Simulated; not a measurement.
# SrC₂: zone-centre modes as displacements

SrC₂ (space group I4/mmm, No. 139). Drawn are three of the zone-centre modes. The arrows give direction and relative size of each atom's displacement. Modes computed with LDA by linear response (a plane-wave cutoff of 1007 eV and 8 × 8 × 8 k-points).

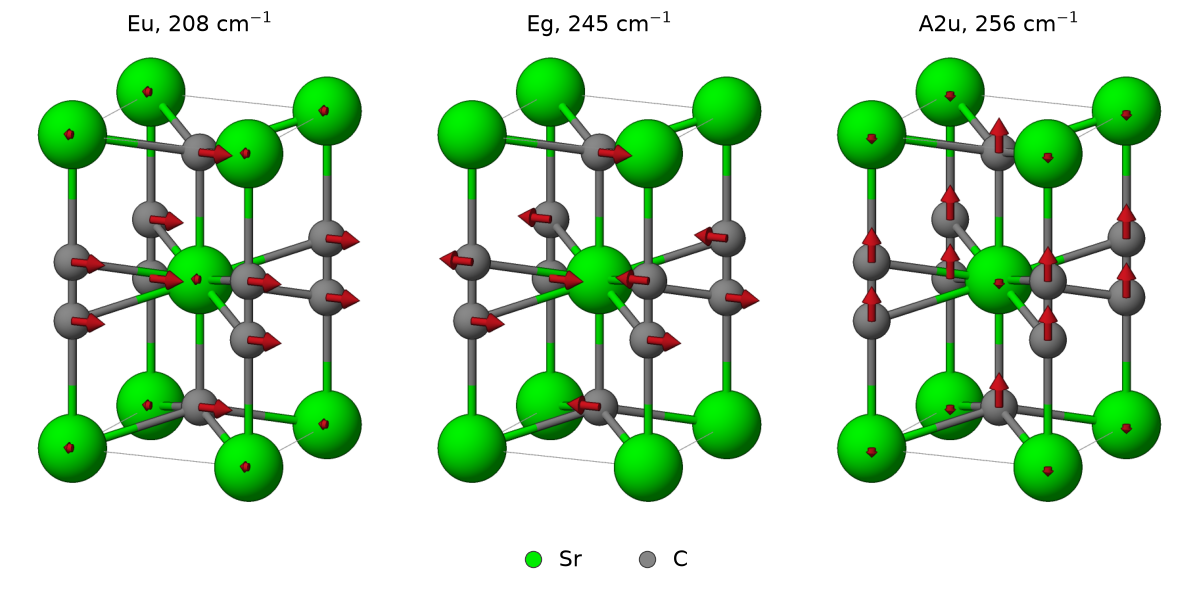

The Eu mode at 208 cm⁻¹ is twofold, so the motion can also point elsewhere; in it C has 78 % of the kinetic energy. It absorbs infrared light. The Eg mode at 245 cm⁻¹ is twofold, so the motion can also point elsewhere; in it the Sr atom stays at rest and the C atoms move. It is seen in Raman scattering. The A2u mode at 256 cm⁻¹: C has 78 % of the kinetic energy. It absorbs infrared light. The electric field that a polar vibration sets up near the zone centre splits off a longitudinal mode at a higher frequency, which isn't drawn here.

Cost of the run (DFPT phonons and Raman tensors, LDA, SrC2, 3 atoms, k-mesh 8×8×8, cutoff 1006.8 eV): 3.5 min of wall time on 8 threads of Arm Neoverse V1, shared host.
